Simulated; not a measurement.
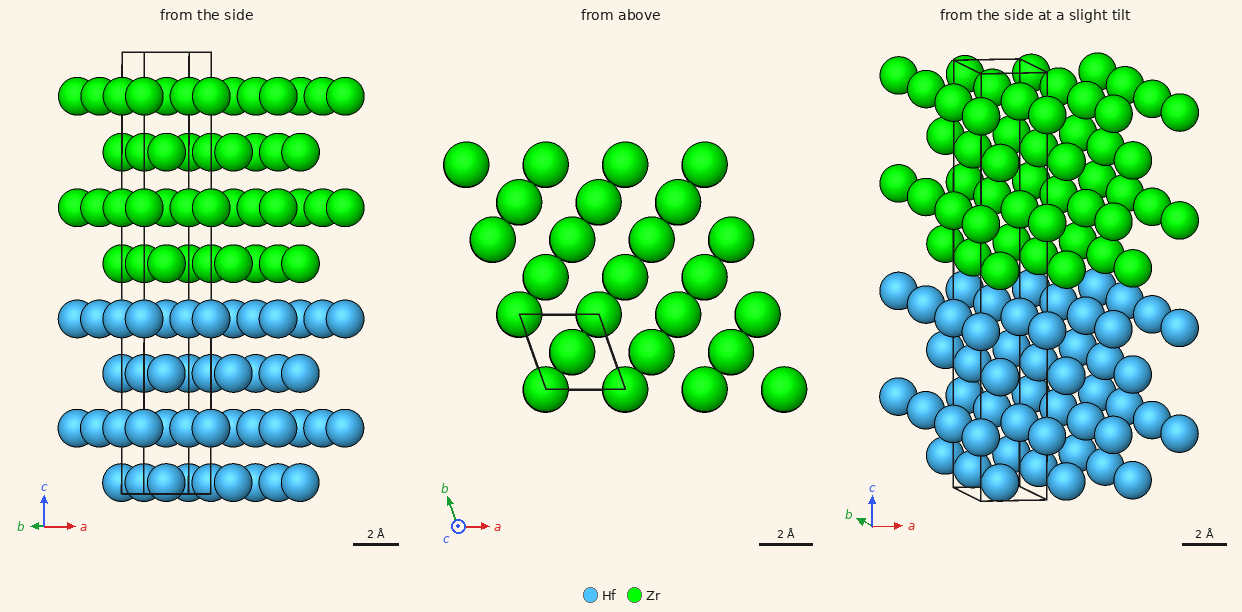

A spheres-only picture of a periodic stack of two materials, seen from the side, from above and from the side at a slight tilt; the box is the simulation cell in a reduced setting, and 3×3 cells are drawn in the plane (a layer on the cell's face shows at both ends).

> Identify both sides of the interface and their planes.

Hf (1 1 0) (Im-3m, 4 atoms) and Zr (1 1 0) (Im-3m, 4 atoms).

> Give the in-plane cell and the period of the stack.

The in-plane vectors are 3.02 and 3.02 Å long, those of Hf, to which Zr is strained; the stack repeats after 19.9 Å.

The atoms and the stacking vector were relaxed with DFT PBEsol, scalar-relativistic, plane waves, PAW, the in-plane cell held. The two parents, named as they started, are listed structures, not always the stable forms, and thin layers can change their stacking on relaxation.

The PBEsol cell relaxation behind this (8 atoms in its input) took 6.2 min of wall time on one thread (processor not recorded). The program was a development build.
